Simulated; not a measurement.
## Run report: BaTiO3, single-point calculation

- system: BaTiO3 (Pm-3m, 5 atoms in the cell)
- method: DFT PBE, scalar-relativistic, plane waves, PAW, spin-polarised

The structure derives from a Materials Project entry.

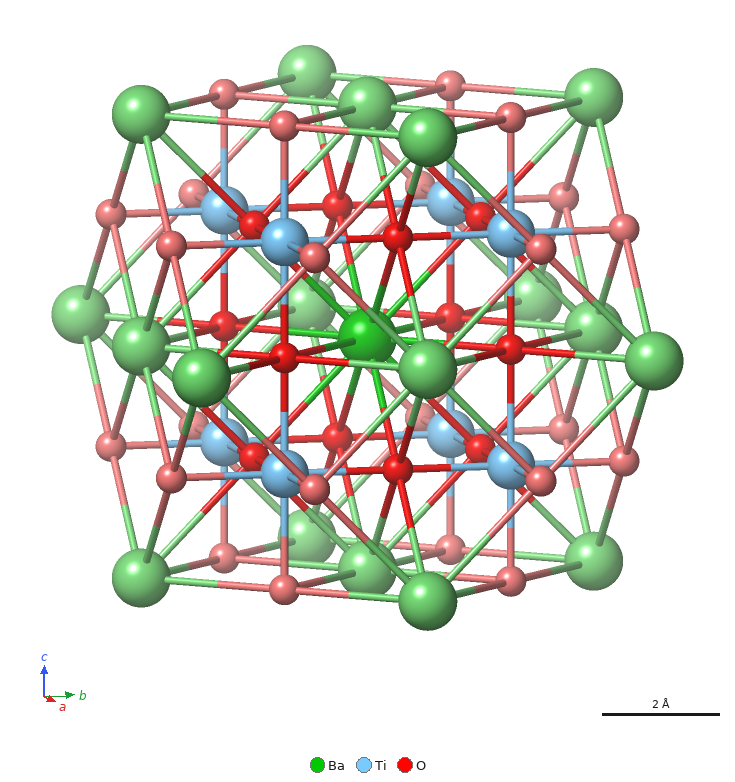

The structure (ball-and-stick view of the cell of the calculation, seen slightly off an axis; neighbours outside the cell are drawn fainter). An atom can appear more than once, as a periodic image.

Input:
```yaml
crystal:
  lattice:
    - [4.0076816357, 0.0, 0.0]
    - [0.0, 4.0076816357, 0.0]
    - [0.0, 0.0, 4.0076816357]
  atoms:
    - { symbol: Ba, position: [0.5, 0.5, 0.5] }
    - { symbol: Ti, position: [0.0, 0.0, 0.0], spin: 1.0 }
    - { symbol: O, position: [0.5, 0.0, 0.0] }
    - { symbol: O, position: [0.0, 0.5, 0.0] }
    - { symbol: O, position: [0.0, 0.0, 0.5] }
basis:
  ecutwfc: 420
kpoints:
  mp_grid: { grid: [4, 4, 4] }
hamiltonian:
  xc: pbe
scf:
  occupations: { method: gaussian, width: 0.1 }
  lower_state_search: "off"
output:
  forces: true
  stress: true
  eigenvalues: true
  populations: true
magnetization:
  spin_polarized: true
```

Command:
```bash
dft run input.yaml --threads 2 --pin off --max-ram 5120MiB --backend cpu --events-out ev --progress --plain --runs-dir out
```

Log:
```
Engine: dft, x86_64-unknown-linux-gnu
Pseudopotentials: kind: paw
Pseudopotential: Ba, paw, valence charge 10, recommended cutoff 420 eV (normal), Ba.paw
Pseudopotential: Ti, paw, valence charge 12, recommended cutoff 420 eV (normal), Ti.paw
Pseudopotential: O, paw, valence charge 6, recommended cutoff 420 eV (normal), O.paw
Functional definition: PBE
  parameter kappa = 0.804
  parameter beta = 0.06672455060314922
  exchange = pbe_x(kappa = kappa, mu = beta*pi^2/3)
  correlation = pbe_c(beta = beta)
Crystal: 5 atoms, lattice volume = 64.369 Å³
Basis set: ecut = 420 eV, 1237 PW (Γ), exchange–correlation on 54×54×54 points (8 copies of the dense FFT grid, shifted against one another)
Bands: 26, of which v1, the nominal top of the filled ones, is band 20 counted from 1 (19 counted from 0)
Symmetry: 48 space group operations
Space group: Pm-3m (ITA 221), of the structure as read, at distance tolerance 4.0e-5 Å
Magnetic group: BNS 221.92 (UNI 1594), of the structure as read, at distance tolerance 4.0e-5 Å
k-points: 10 of 64
Non-local potential: Ba, projectors of the file, l = 0: 3, l = 1: 2, l = 2: 2, l = 3: 2
Non-local potential: Ti, projectors of the file, l = 0: 3, l = 1: 2, l = 2: 3, l = 3: 1
Non-local potential: O, projectors of the file, l = 0: 2, l = 1: 2, l = 2: 1
PAW form: soft (Blöchl's): semilocal exchange-correlation on the pseudo side does not see the compensation charge
PAW one-centre angular grid: Ba, 194 points (default); XC on 64 Gauss nodes
PAW one-centre angular grid: Ti, 590 points (default); XC on 64 Gauss nodes
PAW one-centre angular grid: O, 110 points (default); XC on 64 Gauss nodes
Initial density: superposition of atomic densities (chi_scale 0.1, normalization cell, long waves kept (reshape's long-wave potential 0.00 eV rms))
Starting moments: Σ|m| = 1 μB on 1 of 5 sites
Initial wavefunctions: pseudopotential atomic-orbital guess
Functional: x = pbe(κ = 0.804, μ = 0.2195149727645171), c = pbe(β = 0.06672455060314922)
SCF iter   1: F=—  HF=-10159.739008 eV  |F-HF|=—  |Δ(HF+E_count)|=         —  Δρ=4.96e-2 (↑4.96e-2 ↓2.88e-2)  dr2=1.99e0  dr2_m=5.88e-1  M=0.000 μB ∫|m|=0.217 μB  β_m=0.30  ethr=3.10e-3  ⟨swp⟩=6.8  Hψ=2697  notcnv=0
preconditioner: auto → Resta (q_TF=auto, 2.520 Å⁻¹)  ε∞=5.6  [insulator: Δε(μ)=2.025 eV  Ē_g=11.868 eV  σ=0.100 eV  W_gap=1.00  n_scr=18 (ndim 8)  ℏωp=25.4 eV  f_vac=0.000  D(μ)=0.00/eV (n_scr^D=0)  ε∞_Penn≈5.6]
spin=Collinear: Resta preconditioning applied to the charge; magnetization (m = ρ↑ − ρ↓) channel mixes plain (no charge-response kernel on spin).
SCF iter   2: F=—  HF=-10159.580586 eV  |F-HF|=—  |Δ(HF+E_count)|=   1.58e-1  Δρ=3.24e-2 (↑3.24e-2 ↓2.36e-2)  dr2=8.74e-1  dr2_m=3.00e-1  M=0.000 μB ∫|m|=0.193 μB  β_m=0.30  ethr=3.10e-3  ⟨swp⟩=2.2  Hψ=771  notcnv=0  defer=34
SCF iter   3: F=—  HF=-10159.499922 eV  |F-HF|=—  |Δ(HF+E_count)|=   8.07e-2  Δρ=2.02e-2 (↑1.39e-2 ↓2.02e-2)  dr2=1.01e-1  dr2_m=1.52e-1  M=0.000 μB ∫|m|=0.176 μB  β_m=0.30  ethr=2.18e-3  ⟨swp⟩=3.0  Hψ=951  notcnv=0  defer=35
SCF iter   4: F=—  HF=-10159.517976 eV  |F-HF|=—  |Δ(HF+E_count)|=   1.81e-2  Δρ=1.25e-2 (↑1.25e-2 ↓1.24e-2)  dr2=2.62e-2  dr2_m=8.49e-2  M=0.000 μB ∫|m|=0.134 μB  β_m=0.30  ethr=2.52e-4  ⟨swp⟩=2.0  Hψ=949  notcnv=0  defer=35
SCF iter   5: F=—  HF=-10159.534016 eV  |F-HF|=—  |Δ(HF+E_count)|=   1.60e-2  Δρ=1.11e-2 (↑6.78e-3 ↓1.11e-2)  dr2=2.12e-2  dr2_m=4.55e-2  M=0.000 μB ∫|m|=0.112 μB  β_m=0.30  ethr=6.56e-5  ⟨swp⟩=2.1  Hψ=877  notcnv=0  defer=34
SCF iter   6: F=—  HF=-10159.538777 eV  |F-HF|=—  |Δ(HF+E_count)|=   4.76e-3  Δρ=6.89e-3 (↑6.89e-3 ↓6.43e-3)  dr2=7.03e-4  dr2_m=2.58e-2  M=0.000 μB ∫|m|=0.087 μB  β_m=0.30  ethr=5.31e-5  ⟨swp⟩=2.0  Hψ=883  notcnv=0  defer=33
SCF iter   7: F=—  HF=-10159.543479 eV  |F-HF|=—  |Δ(HF+E_count)|=   4.70e-3  Δρ=5.26e-3 (↑4.60e-3 ↓5.26e-3)  dr2=4.67e-4  dr2_m=1.43e-2  M=0.000 μB ∫|m|=0.070 μB  β_m=0.30  ethr=1.76e-6  ⟨swp⟩=2.4  Hψ=939  notcnv=0  defer=33
Mixer restart at iter 7: flushing history
spin-set hold released at iteration 7 (site moments contracting): the magnetisation degrees of freedom join the quasi-Newton model from the next iteration; the mixer history was flushed
SCF iter   8: F=—  HF=-10159.545571 eV  |F-HF|=—  |Δ(HF+E_count)|=   2.09e-3  Δρ=3.72e-3 (↑3.70e-3 ↓3.72e-3)  dr2=1.16e-5  dr2_m=8.12e-3  M=0.000 μB ∫|m|=0.056 μB  β_m=0.65  ethr=1.17e-6  ⟨swp⟩=1.5  Hψ=650  notcnv=0  defer=33
SCF iter   9: F=—  HF=-10159.549189 eV  |F-HF|=—  |Δ(HF+E_count)|=   3.62e-3  Δρ=1.66e-3 (↑7.10e-4 ↓1.66e-3)  dr2=3.74e-3  dr2_m=1.38e-4  M=0.000 μB ∫|m|=0.013 μB  β_m=0.51  ethr=2.91e-8  ⟨swp⟩=3.0  Hψ=1242  notcnv=0  defer=33
SCF iter  10: F=—  HF=-10159.548578 eV  |F-HF|=—  |Δ(HF+E_count)|=   6.11e-4  Δρ=3.37e-4 (↑3.37e-4 ↓3.13e-4)  dr2=1.37e-6  dr2_m=6.21e-5  M=0.000 μB ∫|m|=0.008 μB  β_m=0.76  ethr=2.91e-8  ⟨swp⟩=3.0  Hψ=1189  notcnv=0  defer=33
SCF iter  11: F=—  HF=-10159.547559 eV  |F-HF|=—  |Δ(HF+E_count)|=   1.02e-3  Δρ=1.06e-4 (↑8.79e-5 ↓1.06e-4)  dr2=3.42e-7  dr2_m=5.42e-6  M=0.000 μB ∫|m|=0.003 μB  β_m=0.88  ethr=3.42e-9  ⟨swp⟩=3.1  Hψ=1073  notcnv=0  defer=33
iter 12 did not close the SCF: its close was put off for a magnetic moment that had not settled (scf_convergence_deferred on its scf_iter line)
SCF iter  12: F=-10159.547562 eV  HF=-10159.547562 eV  |F-HF|=3.66e-10  |Δ(HF+E_count)|=   3.63e-6  Δρ=7.06e-6 (↑7.06e-6 ↓6.01e-6)  dr2=1.43e-8  dr2_m=2.07e-8  M=0.000 μB ∫|m|=0.000 μB  β_m=0.88  ethr=2.50e-10  ⟨swp⟩=11.0  Hψ=2990  notcnv=0
iter 13 did not close the SCF: its close was put off for a magnetic moment that had not settled (scf_convergence_deferred on its scf_iter line)
SCF iter  13: F=-10159.547563 eV  HF=-10159.547563 eV  |F-HF|=2.20e-9  |Δ(HF+E_count)|=   1.69e-8  Δρ=2.32e-6 (↑1.18e-6 ↓2.32e-6)  dr2=3.96e-9  dr2_m=9.91e-10  M=0.000 μB ∫|m|=0.000 μB  β_m=0.88  ethr=3.58e-11  ⟨swp⟩=1.6  Hψ=1572  notcnv=0
iter 14 did not close the SCF: its close was put off for a magnetic moment that had not settled (scf_convergence_deferred on its scf_iter line)
SCF iter  14: F=-10159.547563 eV  HF=-10159.547563 eV  |F-HF|=2.35e-10  |Δ(HF+E_count)|=  3.87e-10  Δρ=6.34e-7 (↑6.34e-7 ↓4.13e-7)  dr2=3.86e-10  dr2_m=5.17e-11  M=0.000 μB ∫|m|=0.000 μB  β_m=0.89  ethr=9.90e-12  ⟨swp⟩=1.1  Hψ=1444  notcnv=0
SCF iter  15: F=-10159.547563 eV  HF=-10159.547563 eV  |F-HF|=1.82e-12  |Δ(HF+E_count)|=  3.09e-11  Δρ=9.05e-8 (↑9.05e-8 ↓5.36e-8)  dr2=1.31e-11  dr2_m=8.68e-13  M=0.000 μB ∫|m|=0.000 μB  ethr=1.00e-12  ⟨swp⟩=1.1  Hψ=1288  notcnv=0
WARN: the starting moments were not kept: the SCF closed with an absolute magnetisation of 9.9e-7 μB, where they sum to 1 μB in size (1 site). That is at most 0.1 of that sum. Measured as dr2_m measures the in/out step, that magnetisation stands 1.9e-13 eV from none, at or under the dr2_threshold of 1.0e-7 eV: it is no larger than a step whose dr2_m would equal this threshold. The system may hold no moment; this SCF shows only that its start led to no more than that. To try another start: raise the starting moments (crystal.atoms[].spin, magnetization.per_species, magnetization.initial_magnetization, or on a non-collinear deck that types none of these the spinor_matrix: blocks that start its atoms; where the total moment is fixed, keep their sum and leave initial_magnetization as it is; typed ones take the place of any that the run laid by itself, positive ones on a crystal's lanthanoids without a Hubbard term where scf.initial_density.shell_occupations: [] is typed) or, if the notice of its spin-set hold's release reads "site moments contracting" or "site moments show no strong build", lengthen the hold (scf.mixing.spin_hold: { on: { confirm: 4 } }). Each may lead to a state that holds a moment. A second SCF, from the converged charge density, with the starting moments and any scf.initial_density.shell_occupations laid on it anew, would have followed, and was not run: the deck does not ask for one (magnetization.retry_lost_moments is false, the default). To let it run, set magnetization.retry_lost_moments: true and run the deck again, where that key's refused combinations let it; where memory then withholds it, that run's warning says so.
SCF 1 converged in 15 iterations: F = -10159.547563 eV  dr2 = 1.31e-11
  greatest PAW one-centre occupation: 0.999 electrons in one spin orbital (limit 2), on the Ti atom at site 1 (counted from 0), in its partial waves of l = 0
```

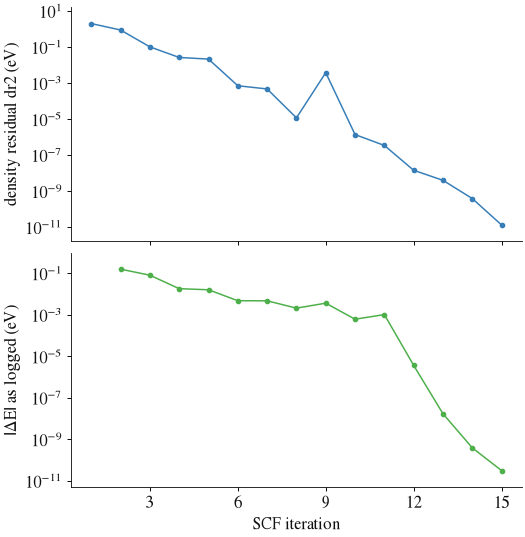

Convergence of the self-consistent field: density residual dr2 and size of the energy change against the SCF iteration. The residual comes down, with one marked jump up, by a factor of about 300, at step 9.

```
SCF converged after 15 iterations
Magnetization: 0.0000 μB (20.0000 up, 20.0000 down)
Absolute magnetization: 0.0000 μB (∫|ρ↑−ρ↓|, with the PAW one-centre terms)
Spin contamination: 0.0000 ħ² per cell (⟨S²⟩ above its minimum at these occupations)
Per-site moments (μB) at R_I (Å): [(1.6015617621950127e-8, 1.1689667803441093), (-2.4346895455144027e-7, 0.826584337363125), (1.2793709659333887e-7, 0.826584337363125), (1.2793709663522563e-7, 0.826584337363125), (1.279370966978956e-7, 0.826584337363125)]
Free energy (F): -10159.547563 eV
Harris-Foulkes:  -10159.547563 eV  (|F-HF|=1.82e-12)
Internal energy: -10159.547563 eV  (E = F + TS)
E sigma→0 (E₀):  -10159.547563 eV
Fermi energy:    11.145113 eV
--- Per-component energies (eV) ---
  E_band       = -142.485298
  E_kinetic    = 969.472389
  E_local      = -2098.194944  (includes V_loc(G=0)·N_el)
  E_nonlocal   = 203.352110
  E_hartree    = 818.783224
  E_xc         = -491.399340
  E_vxc        = -546.049027  (∫ρ·V_xc dr)
  E_paw        = -6744.344754  (= ΣΔE_a)
  E_vpaw       = -308.639538  (= ΣTr[D̂ρ^β])
  E_aug_tail   = 0.007342  (compensation charges beyond the density's cutoff)
  E_ewald      = -2817.223591
  E_smearing   = -0.000000  (= −TS)
  E_closure    = -0.000000  (closes the sum)
  Σ components = -10159.547563   (vs F -10159.547563, Δ=0.00e0)
--- Forces (eV/Å), atoms counted from 1 ---
  atom   1  Ba     0.00000000    -0.00000000     0.00000000
  atom   2  Ti    -0.00000000     0.00000000    -0.00000000
  atom   3  O      0.00000000    -0.00000000     0.00000000
  atom   4  O      0.00000000     0.00000000     0.00000000
  atom   5  O      0.00000000     0.00000000     0.00000000
  max |Σ_I F_I| component: 3.94e-29 eV/Å
--- Stress (GPa, compression-positive) ---
        1.479864      -0.000000       0.000000
        0.000000       1.479864      -0.000000
        0.000000       0.000000       1.479864
  P = ⅓ Tr σ = 1.4799 GPa (14.799 kbar)
--- Band table (eV; the first three rows and the last of 20) ---
  k-point 0 ↑: bands = ["-46.3339", "-22.5510", "-22.5510", "-22.5510", "-14.3913", "-6.5809", "-5.9108", "-5.9108", "0.4160", "0.4160", "0.4160", "7.9891", "7.9891", "7.9891", "9.1501", "9.1501", "9.1501", "10.1430", "10.1430", "10.1430", "12.0373", "12.0373", "12.0373", "14.1755", "14.1755", "15.4217"]
  k-point 1 ↑: bands = ["-46.3335", "-22.5763", "-22.5500", "-22.5500", "-14.3324", "-6.6509", "-5.8948", "-5.8168", "0.4990", "0.4990", "0.6218", "7.1246", "7.8119", "7.8119", "8.6812", "8.6812", "8.7453", "9.0601", "9.8171", "9.8171", "12.0990", "12.9803", "12.9803", "14.1780", "15.3818", "16.3782"]
  k-point 2 ↑: bands = ["-46.3331", "-22.6013", "-22.5490", "-22.5490", "-14.2718", "-6.8035", "-5.8786", "-5.6137", "0.5864", "0.5864", "0.8232", "6.2994", "7.5360", "7.5360", "8.3600", "8.4036", "8.4469", "8.4469", "9.5799", "9.5799", "12.1632", "13.7475", "13.7475", "14.1802", "16.1815", "17.4336"]
  k-point 9 ↓: bands = ["-46.3314", "-22.5955", "-22.5955", "-22.5955", "-14.1292", "-5.6765", "-5.6765", "-5.6765", "-0.2944", "-0.2944", "-0.2944", "5.8148", "6.4571", "6.4571", "7.9108", "7.9108", "7.9108", "10.2528", "10.2528", "10.2528", "14.4203", "14.4203", "14.4203", "17.0710", "17.0710", "17.0710"]
--- Löwdin populations: 5 sites ---
  site symbol       q [e]    m [muB]
     0     Ba      8.2271     0.0000
     1     Ti     10.7763    -0.0000
     2      O      6.8799     0.0000
     3      O      6.8799     0.0000
     4      O      6.8799     0.0000
  spilling = 0.008926 (of n_electrons = 40.000000)
```

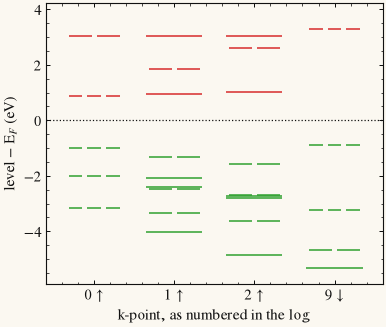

Kohn–Sham levels near the Fermi level (dotted) at the few k-points that the log prints; levels within 0.02 eV of each other stand side by side. Among these points the highest filled and lowest empty levels are 1.78 eV apart, which is the gap on the mesh.

Key numbers:

```tsv
quantity	value
outcome	converged
space group (tolerance 0.01 Å)	Pm-3m (221)
electrons treated	40
free energy	−10159.5476 eV
Fermi energy	11.145 eV
gap on the k-point mesh	1.78 eV
net moment of the cell	0.00 μB
integrated absolute moment	0.00 μB
pressure	1.48 GPa
largest force (length of the vector)	under 0.001 eV/Å
hardware	2 threads of AMD EPYC (Zen 3), 32 GiB of memory available, shared host
wall time	2.4 s (CPU time 4.4 s)
peak memory	0.39 GiB
```

Remarks:

The program warns: some starting moments were not kept.
